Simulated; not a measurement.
# Tl on the Li site in LiBr: how the atoms around it move

Tl on the Li site in LiBr, a crystal with space group Fm3̄m: charge state −1, in a supercell of 54 atoms whose total spin moment was set to 1 μB. The atoms were relaxed with PBEsol.

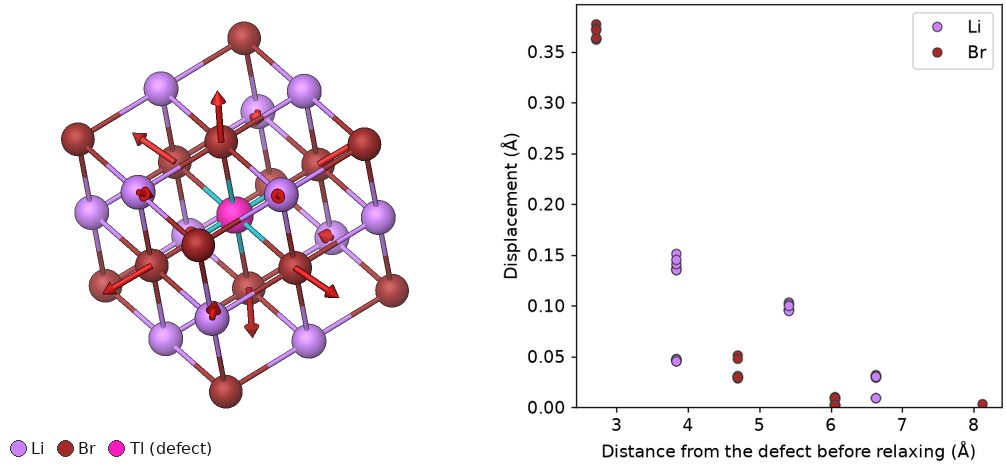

Left: the surroundings of the defect before relaxing, with arrows 4 times as long as the displacements. Right: how far each other atom moves.

The nearest neighbours of the Tl atom are six Br. Their distance from it grows from 2.71 to 3.05 Å on average. The largest displacement of another atom is 0.38 Å; beyond 5.7 Å, half the shortest distance between a defect and its periodic image, no atom moves by more than 0.04 Å.

The run (relaxation of atoms, PBEsol, spin-polarised, Li26TlBr27, 54 atoms, charge -1, k-mesh 1×1×1, cutoff 420 eV) took 2.1 min on 4 threads of Arm Neoverse V1, shared host.
